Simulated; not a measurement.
# Si2PH (singlet): B2PLYP, RKS PBE0, RPA-PBE over vertical spin and charge gaps and displaced geometries, cc-pVDZ

How well do these functionals follow the top wave-function level for Si2PH (singlet) over vertical spin and charge gaps and displaced geometries?

Method: cc-pVDZ, all electrons in the functionals, frozen cores in the correlation of double hybrids and RPA; program: unnamed code, Gaussian basis.

To be run: B2PLYP, RKS PBE0, RPA-PBE, at charge 0, singlet; charge 0, triplet; charge 1, doublet; displaced geometry v1; displaced geometry v2 (not every functional at every point).

18 further runs of the same task are left out: 7 that didn't finish, 11 set aside as unsound or not needed.

### 1 The geometry

The geometry is a PBE0/def2-TZVP stationary point (not a proven minimum).

4 atoms, charge 0, spin multiplicity 1.

Atoms are counted from 1 here; the program's logs count them from 0.

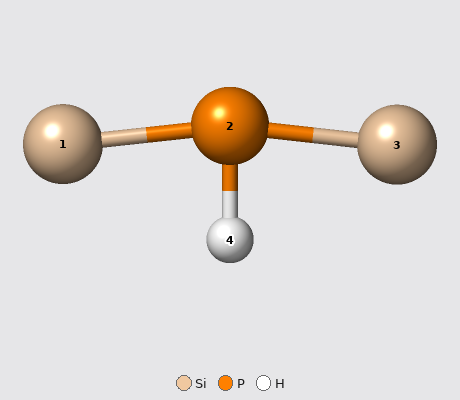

The structure; silicon light orange, phosphorus orange, hydrogen white; atoms are numbered from 1 in the order of the file.

No dispersion term is added.

The geometry shown and the zero of energy belong to the point charge 0, singlet. The yardstick, UCCSD(T), and other wave-function levels (R restricted, U unrestricted, valence and pair active spaces) come from earlier runs.

### 2 B2PLYP, charge 0, singlet

The input, in.yaml:

```yaml
crystal:
  periodic: [false, false, false]
  atoms:
    - {symbol: Si, position_ang: [0.000000, 0.068696, 2.125663]}
    - {symbol: P, position_ang: [0.000000, -0.166364, 0.000000]}
    - {symbol: Si, position_ang: [0.000000, 0.068696, -2.125663]}
    - {symbol: H, position_ang: [-0.000001, 1.283999, 0.000000]}
basis:
  gaussian: {orbitals: cc-pVDZ}
magnetization: {spin_polarized: true, initial_magnetization: 0}
hamiltonian: {xc: {name: B2PLYP}}
correlation: {electrons: outside_noble_gas}
```

Started as:

```
> dft run in.yaml --threads 1 --pin off --events-out ev --progress --plain --max-ram 2393MiB
```

The log of the run:

```text
Functional definition: B2PLYP
  name "B2PLYP"
  cite "Grimme, J. Chem. Phys. 124, 034108 (2006) doi:10.1063/1.2148954"
  cite "Becke, Phys. Rev. A 38, 3098 (1988) doi:10.1103/PhysRevA.38.3098"
  cite "Lee, Yang & Parr, Phys. Rev. B 37, 785 (1988) doi:10.1103/PhysRevB.37.785"
  parameter a = 0.53
  parameter c = 0.27
  exchange = (1 - a)*b88_x + a*exact_x
  correlation = (1 - c)*lyp_c + c*(mp2_os + mp2_ss)
606 factors; integrals over basis functions are off by at most 1.4e-3 eV
mean field evaluation 1: about -25041.7335 eV, gradient 7.1e0 eV
mean field evaluation 2: about -25041.7545 eV, gradient 7.1e0 eV
mean field evaluation 4: about -25042.1668 eV, gradient 6.9e-1 eV
mean field evaluation 8: about -25042.1722 eV, gradient 1.3e-2 eV
mean field evaluation 16: about -25042.1722 eV, gradient 3.6e-6 eV
mean field evaluation 32: about -25042.8920 eV, gradient 2.3e-1 eV
mean field evaluation 64: about -25042.8987 eV, gradient 3.0e-1 eV
mean field evaluation 96: about -25042.8650 eV, gradient 2.3e-1 eV
mean field evaluation 128: about -25042.9043 eV, gradient 5.9e-2 eV
mean field -25042.90442282 eV, -920.3097628484 hartree, gradient 1.5e-6 eV, S^2 1.033110; 11 other end points of the search recorded, 0 dependent functions left out
15 core orbitals not correlated: weight in the atoms' cores, before any rotation towards them, 1.000 or more for the frozen orbitals, at most 0.000 for the correlated occupied ones
reference -25042.90455833 eV, -920.3097678282 hartree; 7, 7 occupied and 37, 37 virtual orbitals, 606 factors
second order -9.60923944 eV of doubles, -0.00000000 eV of singles
Total energy: -25045.49905298 eV, -920.4051137480 hartree
```

Wall time 26 s (1 thread of Arm Neoverse V1, shared host).

From the report: ⟨S²⟩ of the determinant 1.033 (pure singlet: 0.00). The determinant is far from a pure spin state, so its energy mixes those of several spin states (harmless only where they are near-degenerate, as at dissociation).

### 3 B2PLYP, charge 0, triplet

in.yaml: that of step 2 with these lines changed.

```diff
@@ -9,3 +9,3 @@
   gaussian: {orbitals: cc-pVDZ}
-magnetization: {spin_polarized: true, initial_magnetization: 0}
+magnetization: {spin_polarized: true, initial_magnetization: 2}
 hamiltonian: {xc: {name: B2PLYP}}
```

Same command.

The log of the run, cut to the lines that bear on the results:

```text
Functional definition: B2PLYP
  name "B2PLYP"
  cite "Grimme, J. Chem. Phys. 124, 034108 (2006) doi:10.1063/1.2148954"
  cite "Becke, Phys. Rev. A 38, 3098 (1988) doi:10.1103/PhysRevA.38.3098"
  cite "Lee, Yang & Parr, Phys. Rev. B 37, 785 (1988) doi:10.1103/PhysRevB.37.785"
[...]
606 factors; integrals over basis functions are off by at most 1.4e-3 eV
[...]
mean field -25043.05069561 eV, -920.3151382742 hartree, gradient 4.0e-6 eV, S^2 2.105851; 4 other end points of the search recorded, 0 dependent functions left out
15 core orbitals not correlated: weight in the atoms' cores, before any rotation towards them, 1.000 or more for the frozen orbitals, at most 0.000 for the correlated occupied ones
reference -25043.05083179 eV, -920.3151432789 hartree; 8, 6 occupied and 36, 38 virtual orbitals, 606 factors
second order -10.01849465 eV of doubles, -0.00000000 eV of singles
Total energy: -25045.75582535 eV, -920.4145499585 hartree
```

Wall time 12 s (1 thread of Arm Neoverse V1, shared host).

From the report: ⟨S²⟩ of the determinant 2.106 (pure triplet: 2.00).

From charge 0, singlet: -24.8 kJ/mol.

### 4 B2PLYP, charge 1, doublet

in.yaml: that of step 3 with these lines changed.

```diff
@@ -9,3 +9,4 @@
   gaussian: {orbitals: cc-pVDZ}
-magnetization: {spin_polarized: true, initial_magnetization: 2}
+total_charge: 1
+magnetization: {spin_polarized: true, initial_magnetization: 1}
 hamiltonian: {xc: {name: B2PLYP}}
```

Launched as before.

The log of the run, cut to the lines that bear on the results:

```text
Functional definition: B2PLYP
  name "B2PLYP"
  cite "Grimme, J. Chem. Phys. 124, 034108 (2006) doi:10.1063/1.2148954"
  cite "Becke, Phys. Rev. A 38, 3098 (1988) doi:10.1103/PhysRevA.38.3098"
  cite "Lee, Yang & Parr, Phys. Rev. B 37, 785 (1988) doi:10.1103/PhysRevB.37.785"
[...]
606 factors; integrals over basis functions are off by at most 1.4e-3 eV
[...]
mean field -25036.44100969 eV, -920.0722367968 hartree, gradient 1.9e-6 eV, S^2 0.840021; 7 other end points of the search recorded, 0 dependent functions left out
15 core orbitals not correlated: weight in the atoms' cores, before any rotation towards them, 1.000 or more for the frozen orbitals, at most 0.000 for the correlated occupied ones
reference -25036.44114679 eV, -920.0722418353 hartree; 7, 6 occupied and 37, 38 virtual orbitals, 606 factors
second order -8.73788869 eV of doubles, -0.00000000 eV of singles
Total energy: -25038.80037674 eV, -920.1589419366 hartree
```

It took 13 s on 1 thread of Arm Neoverse V1, shared host.

From the report: ⟨S²⟩ of the determinant 0.840 (pure doublet: 0.75).

From charge 0, singlet: +646.3 kJ/mol.

### 5 B2PLYP, displaced geometry v1

The input, in.yaml:

```yaml
crystal:
  periodic: [false, false, false]
  atoms:
    - {symbol: Si, position_ang: [-0.014087, 0.060839, 2.146986]}
    - {symbol: P, position_ang: [-0.014920, -0.190363, 0.010170]}
    - {symbol: Si, position_ang: [0.033044, 0.104007, -2.158107]}
    - {symbol: H, position_ang: [-0.069734, 1.256496, -0.002641]}
basis:
  gaussian: {orbitals: cc-pVDZ}
magnetization: {spin_polarized: true, initial_magnetization: 0}
hamiltonian: {xc: {name: B2PLYP}}
correlation: {electrons: outside_noble_gas}
```

Launched as before.

The log of the run, cut to the lines that bear on the results:

```text
Functional definition: B2PLYP
  name "B2PLYP"
  cite "Grimme, J. Chem. Phys. 124, 034108 (2006) doi:10.1063/1.2148954"
  cite "Becke, Phys. Rev. A 38, 3098 (1988) doi:10.1103/PhysRevA.38.3098"
  cite "Lee, Yang & Parr, Phys. Rev. B 37, 785 (1988) doi:10.1103/PhysRevB.37.785"
[...]
606 factors; integrals over basis functions are off by at most 1.4e-3 eV
[...]
mean field -25042.93660321 eV, -920.3109454560 hartree, gradient 6.1e-6 eV, S^2 1.022863; 8 other end points of the search recorded, 0 dependent functions left out
15 core orbitals not correlated: weight in the atoms' cores, before any rotation towards them, 1.000 or more for the frozen orbitals, at most 0.000 for the correlated occupied ones
reference -25042.93673876 eV, -920.3109504373 hartree; 7, 7 occupied and 37, 37 virtual orbitals, 606 factors
second order -9.56209814 eV of doubles, -0.00000000 eV of singles
Total energy: -25045.51850526 eV, -920.4058286061 hartree
```

Wall time 22 s (1 thread of Arm Neoverse V1, shared host).

From the report: ⟨S²⟩ of the determinant 1.023 (pure singlet: 0.00). The determinant is far from a pure spin state, so its energy mixes those of several spin states (harmless only where they are near-degenerate, as at dissociation).

From charge 0, singlet: -1.9 kJ/mol.

### 6 B2PLYP, displaced geometry v2

The input, in.yaml:

```yaml
crystal:
  periodic: [false, false, false]
  atoms:
    - {symbol: Si, position_ang: [0.086108, 0.074323, 2.120255]}
    - {symbol: P, position_ang: [-0.078767, -0.152363, 0.006185]}
    - {symbol: Si, position_ang: [-0.002146, 0.050273, -2.127658]}
    - {symbol: H, position_ang: [0.080961, 1.210306, 0.016219]}
basis:
  gaussian: {orbitals: cc-pVDZ}
magnetization: {spin_polarized: true, initial_magnetization: 0}
hamiltonian: {xc: {name: B2PLYP}}
correlation: {electrons: outside_noble_gas}
```

Launched as before.

The log of the run, cut to the lines that bear on the results:

```text
Functional definition: B2PLYP
  name "B2PLYP"
  cite "Grimme, J. Chem. Phys. 124, 034108 (2006) doi:10.1063/1.2148954"
  cite "Becke, Phys. Rev. A 38, 3098 (1988) doi:10.1103/PhysRevA.38.3098"
  cite "Lee, Yang & Parr, Phys. Rev. B 37, 785 (1988) doi:10.1103/PhysRevB.37.785"
[...]
606 factors; integrals over basis functions are off by at most 1.3e-3 eV
[...]
mean field -25042.85120151 eV, -920.3078070012 hartree, gradient 2.9e-6 eV, S^2 1.023714; 8 other end points of the search recorded, 0 dependent functions left out
15 core orbitals not correlated: weight in the atoms' cores, before any rotation towards them, 1.000 or more for the frozen orbitals, at most 0.000 for the correlated occupied ones
reference -25042.85133607 eV, -920.3078119463 hartree; 7, 7 occupied and 37, 37 virtual orbitals, 606 factors
second order -9.51567879 eV of doubles, -0.00000000 eV of singles
Total energy: -25045.42056934 eV, -920.4022295276 hartree
```

It took 17 s on 1 thread of Arm Neoverse V1, shared host.

From the report: ⟨S²⟩ of the determinant 1.024 (pure singlet: 0.00). The determinant is far from a pure spin state, so its energy mixes those of several spin states (harmless only where they are near-degenerate, as at dissociation).

From charge 0, singlet: +7.6 kJ/mol.

### 7 RKS PBE0, charge 0, singlet

The input, in.yaml:

```yaml
crystal:
  periodic: [false, false, false]
  atoms:
    - {symbol: Si, position_ang: [0.000000, 0.068696, 2.125663]}
    - {symbol: P, position_ang: [0.000000, -0.166364, 0.000000]}
    - {symbol: Si, position_ang: [0.000000, 0.068696, -2.125663]}
    - {symbol: H, position_ang: [-0.000001, 1.283999, 0.000000]}
basis:
  gaussian: {orbitals: cc-pVDZ}
hamiltonian: {xc: {name: PBE0}}
```

Launched as before.

The log of the run, cut to the lines that bear on the results:

```text
Functional definition: PBE0
  name "PBE0"
  cite "Adamo & Barone, J. Chem. Phys. 110, 6158 (1999) doi:10.1063/1.478522"
  cite "Perdew, Burke & Ernzerhof, Phys. Rev. Lett. 77, 3865 (1996) doi:10.1103/PhysRevLett.77.3865"
  parent pbe
[...]
606 factors; integrals over basis functions are off by at most 1.4e-3 eV
[...]
mean field -25045.56929731 eV, -920.4076951796 hartree, gradient 8.7e-7 eV, S^2 0.000000; 4 other end points of the search recorded, 0 dependent functions left out
reference -25045.56931880 eV, -920.4076959693 hartree; 22, 22 occupied and 37, 37 virtual orbitals, 606 factors
Total energy: -25045.56931880 eV, -920.4076959693 hartree
```

Wall time 4.7 s (1 thread of Arm Neoverse V1, shared host).

[end of part 1 of 2]
